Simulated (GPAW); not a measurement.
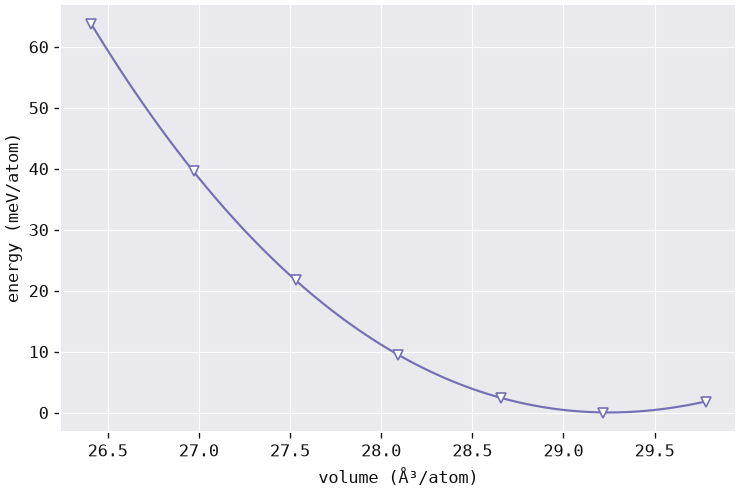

The picture above shows the energy against volume.

Computed with GPAW 26.7.0: PAW DFT in plane waves, on a grid or in atomic orbitals, no spin polarisation; energies at scaled volumes of the given cell, shape and fractions fixed, counted from the fit's minimum, third-order Birch-Murnaghan fit. Level: PBE.

Q: For which of these solids was it computed?
A. LiF, Fm-3m (No. 225)
B. ZnAu, Pm-3m (No. 221)
C. YTe, Fm-3m (No. 225)

A: C, YTe: energy from 0.00 meV/atom to 63.82 meV/atom, V0 29.25 Å³/atom, B0 61.9 GPa. The others give: ZnAu, energy from 0.05 meV/atom to 73.07 meV/atom, V0 16.26 Å³/atom, B0 117 GPa; LiF, energy from 0.16 meV/atom to 25.33 meV/atom, V0 8.581 Å³/atom, B0 71.3 GPa.

For LiF, limits of the calculation: the fit and the printed pressures don't fully agree, or the minimum lies near the end of the range.

For ZnAu, limits of the calculation: spin-orbit coupling left out, heavy elements.

Run times: 3 timed runs behind this (PBE equation of state; inputs of 2 atoms) needed 66 s to 2 min of wall time each, on one thread of Arm Neoverse V1. The hosts were shared, so the times are rough.
